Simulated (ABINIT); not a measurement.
# Run report: Cs, optical-spectrum calculation (part 1 of 2)

Cs (Fm-3m, 1 atom in the cell), computed with Kohn-Sham DFT of a periodic cell, PBEsol, PseudoDojo NC SR PBEsol v0.4 stringent, no spin polarisation (ABINIT 10.8.3).

The structure derives from a Materials Project entry.

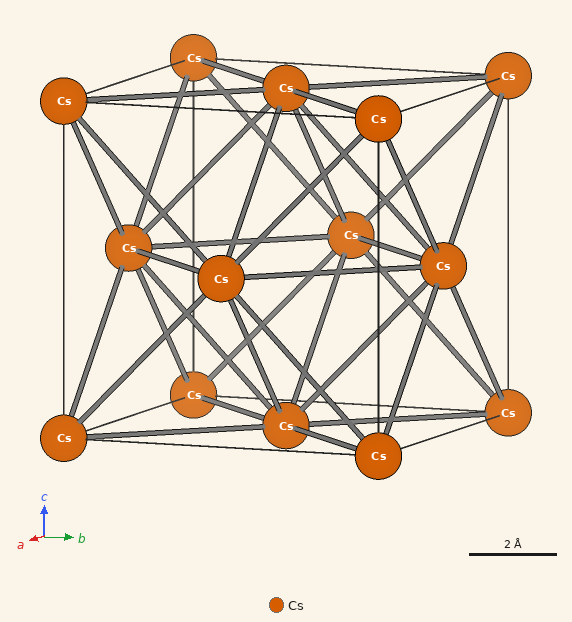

Fig. 1: The structure as given in the input (ball-and-stick view of the cell 4 times as large as that of the calculation, set on its symmetry axes, seen slightly off an axis). Near neighbours in the crystal (not all of them lie inside the picture): Cs has 12 Cs at 5.58 Å.

**The input**
```
# Datasets
ndtset 3

# Pseudopotentials
pp_dirpath "./"
pseudos "Cs.upf"

# Structure
acell 5.5837899523 5.5837899523 5.5837899523 Angstrom
rprim
     0.0000000000     0.7071067812     0.7071067812
     0.7071067812     0.0000000000     0.7071067812
     0.7071067812     0.7071067812     0.0000000000
ntypat 1
znucl 55
natom 1
typat 1
xred
            0.0            0.0            0.0

# Plane-wave basis
ecut 517.016339 eV

# k points
ngkpt 6 6 6
nshiftk 4
shiftk
     0.5000000000     0.5000000000     0.5000000000
     0.5000000000     0.0000000000     0.0000000000
     0.0000000000     0.5000000000     0.0000000000
     0.0000000000     0.0000000000     0.5000000000
istwfk *1

# Exchange and correlation
ixc -116133

# Bands and occupations
occopt 6
tsmear 0.136 eV

# SCF cycle
nstep 80

# Output
iomode 3
prteig 0
prtebands 0

# Dataset 1: ground state
nband1 9
tolvrs1 1.0e-12
prtden1 1
prtwf1 0
kptopt1 1

# Dataset 2: empty bands at fixed density
iscf2 -3
getden2 1
nband2 14
nbdbuf2 4
tolwfr2 1.0e-12
nstep2 120
prtden2 0
kptopt2 1

# Dataset 3: wave functions and velocity matrix elements in the full zone
optdriver3 8
wfk_task3 "wfk_optics_fullbz"
getwfk3 2
nband3 10
kptopt3 1
prtevk3 1
inclvkb3 2
```

**File optic.abi**
```
&FILES
 ddkfile_1 = 'runo_DS3_1_EVK.nc',
 ddkfile_2 = 'runo_DS3_2_EVK.nc',
 ddkfile_3 = 'runo_DS3_3_EVK.nc',
 wfkfile = 'runo_DS3_WFK.nc'
/
&PARAMETERS
 broadening = 0.005512,
 domega = 0.002,
 maxomega = 0.8,
 scissor = 0.000000,
 tolerance = 0.002
/
&COMPUTATIONS
 num_lin_comp = 1,
 lin_comp = 11,
 num_nonlin_comp = 0
/
```

Launched with:
```bash
abinit run.abi > log 2>&1
optic optic.abi > optic.log 2>&1
```

**What the program printed**
```
.Version 10.8.3 of ABINIT
 DATASET    1 : space group Fm -3 m (#225); Bravais cF (face-center cubic)
================================================================================
 Values of the parameters that define the memory need for DATASET  1.
     intxc =       0    ionmov =       0      iscf =       7    lmnmax =       8
     lnmax =       8     mgfft =      45  mpssoang =       4    mqgrid =    3001
     natom =       1  nloc_mem =       1    nspden =       1   nspinor =       1
    nsppol =       1      nsym =      48    n1xccc =    2501    ntypat =       1
    occopt =       6   xclevel =       2
       mpw =        3305          nfft =       91125          nkpt =          28
================================================================================
================================================================================

 DATASET    2 : space group Fm -3 m (#225); Bravais cF (face-center cubic)
================================================================================
 Values of the parameters that define the memory need for DATASET  2.
     intxc =       0    ionmov =       0      iscf =      -3    lmnmax =       8
     lnmax =       8     mgfft =      45  mpssoang =       4    mqgrid =    3001
     natom =       1  nloc_mem =       1    nspden =       1   nspinor =       1
    nsppol =       1      nsym =      48    n1xccc =    2501    ntypat =       1
    occopt =       6   xclevel =       2
       mpw =        3305          nfft =       91125          nkpt =          28
================================================================================
================================================================================

 DATASET    3 : space group Fm -3 m (#225); Bravais cF (face-center cubic)
================================================================================
 Values of the parameters that define the memory need for DATASET  3.
     intxc =       0    ionmov =       0      iscf =       7    lmnmax =       8
     lnmax =       8     mgfft =      45  mpssoang =       4    mqgrid =    3001
     natom =       1  nloc_mem =       1    nspden =       1   nspinor =       1
    nsppol =       1      nsym =      48    n1xccc =    2501    ntypat =       1
    occopt =       6   xclevel =       2
       mpw =        3305          nfft =       91125          nkpt =          28
================================================================================
================================================================================

--------------------------------------------------------------------------------
------------- Echo of variables that govern the present computation ------------
--------------------------------------------------------------------------------
 -outvars: echo values of preprocessed input variables --------
            acell      1.0551833754E+01  1.0551833754E+01  1.0551833754E+01 Bohr
              amu      1.32905430E+02
             ecut      1.90000000E+01 Hartree
           getden1          0
           getden2          1
           getden3          0
           getwfk1          0
           getwfk2          0
           getwfk3          2
             iscf1          7
             iscf2         -3
             iscf3          7
              ixc     -116133
           jdtset        1    2    3
         kptrlatt        6   -6    6     -6    6    6     -6   -6    6
          kptrlen      8.95352784E+01
            natom           1
            nband1          9
            nband2         14
            nband3         10
           nbdbuf1          0
           nbdbuf2          4
           nbdbuf3          0
           ndtset           3
            ngfft          45      45      45
             nkpt          28
            nstep1         80
            nstep2        120
            nstep3         80
             nsym          48
           ntypat           1
           occopt           6
        optdriver1          0
        optdriver2          0
        optdriver3          8
           prtden1          1
           prtden2          0
           prtden3          1
        prtebands           0
           prteig           0
           prtevk1          0
           prtevk2          0
           prtevk3          1
            prtwf1          0
            prtwf2          1
            prtwf3          1
            rprim      0.0000000000E+00  7.0710678120E-01  7.0710678120E-01
                       7.0710678120E-01  0.0000000000E+00  7.0710678120E-01
                       7.0710678120E-01  7.0710678120E-01  0.0000000000E+00
           shiftk      5.00000000E-01  5.00000000E-01  5.00000000E-01
          spgroup         225
           tolvrs1     1.00000000E-12
           tolvrs2     0.00000000E+00
           tolvrs3     0.00000000E+00
           tolwfr1     0.00000000E+00
           tolwfr2     1.00000000E-12
           tolwfr3     0.00000000E+00
           tsmear      4.99790782E-03 Hartree
            typat      1
         wfk_task1          0
         wfk_task2          0
         wfk_task3          7
            znucl       55.00000

================================================================================

 chkinp: Checking input parameters for consistency, jdtset=   1.

 chkinp: Checking input parameters for consistency, jdtset=   2.

 chkinp: Checking input parameters for consistency, jdtset=   3.

================================================================================
== DATASET  1 ==================================================================

--- !DatasetInfo
iteration_state: {dtset: 1, }
dimensions: {natom: 1, nkpt: 28, mband: 9, nsppol: 1, nspinor: 1, nspden: 1, mpw: 3305, }
cutoff_energies: {ecut:  19.0, pawecutdg:  -1.0, }
electrons: {nelect:   9.00000000E+00, charge:   0.00000000E+00, occopt:   6.00000000E+00, tsmear:   4.99790782E-03, }
meta: {optdriver: 0, ionmov: 0, optcell: 0, iscf: 7, paral_kgb: 0, }
...

 Real(R)+Recip(G) space primitive vectors, cartesian coordinates (Bohr,Bohr^-1):
 R(1)=  0.0000000  7.4612732  7.4612732  G(1)= -0.0670127  0.0670127  0.0670127
 R(2)=  7.4612732  0.0000000  7.4612732  G(2)=  0.0670127 -0.0670127  0.0670127
 R(3)=  7.4612732  7.4612732  0.0000000  G(3)=  0.0670127  0.0670127 -0.0670127
 Unit cell volume ucvol=  8.3074708E+02 bohr^3
 Angles (23,13,12)=  6.00000000E+01  6.00000000E+01  6.00000000E+01 degrees

 getcut: wavevector=  0.0000  0.0000  0.0000  ngfft=  45  45  45
         ecut(hartree)=     19.000   => boxcut(ratio)=   2.12512

--- Pseudopotential description ------------------------------------------------
- pspini: atom type   1  psp file is ./Cs.upf
  55.00000   9.00000  180301                  znucl, zion, pspdat
12 -116133 3 -1 2384                          pspcod,pspxc,lmax,lloc,mmax
     nproj     2     2     2     2

   1.99121622E+02                                ecore*ucvol(ha*bohr**3)
--------------------------------------------------------------------------------

================================================================================

--- !BeginCycle
iteration_state: {dtset: 1, }
solver: {iscf: 7, nstep: 80, nline: 4, wfoptalg: 0, }
tolerances: {tolvrs: 1.00E-12, }
...

     iter   Etot(hartree)      deltaE(h)  residm     vres2
 ETOT  1  -23.367689723690    -2.337E+01 1.009E-02 7.668E-01
 ETOT  2  -23.370532811982    -2.843E-03 2.672E-04 4.038E-02
 ETOT  3  -23.370534999843    -2.188E-06 3.183E-04 9.157E-04
 ETOT  4  -23.370535054681    -5.484E-08 1.827E-04 2.174E-04
 ETOT  5  -23.370535060031    -5.350E-09 2.254E-04 3.518E-05
 ETOT  6  -23.370535061438    -1.406E-09 5.050E-05 5.385E-07
 ETOT  7  -23.370535061466    -2.888E-11 8.136E-05 7.377E-08
 ETOT  8  -23.370535061471    -4.466E-12 1.131E-05 6.687E-09
 ETOT  9  -23.370535061470     6.928E-13 2.210E-05 1.199E-10
 ETOT 10  -23.370535061473    -2.348E-12 6.358E-06 9.521E-13

 At SCF step   10       vres2   =  9.52E-13 < tolvrs=  1.00E-12 =>converged.

 Cartesian components of stress tensor (hartree/bohr^3)
  sigma(1 1)=  7.06005561E-06  sigma(3 2)=  0.00000000E+00
  sigma(2 2)=  7.06005561E-06  sigma(3 1)=  0.00000000E+00
  sigma(3 3)=  7.06005561E-06  sigma(2 1)=  0.00000000E+00
```

Cost: the ABINIT run behind this took 90 s on one thread of Arm Neoverse V2. The host was shared with other jobs.
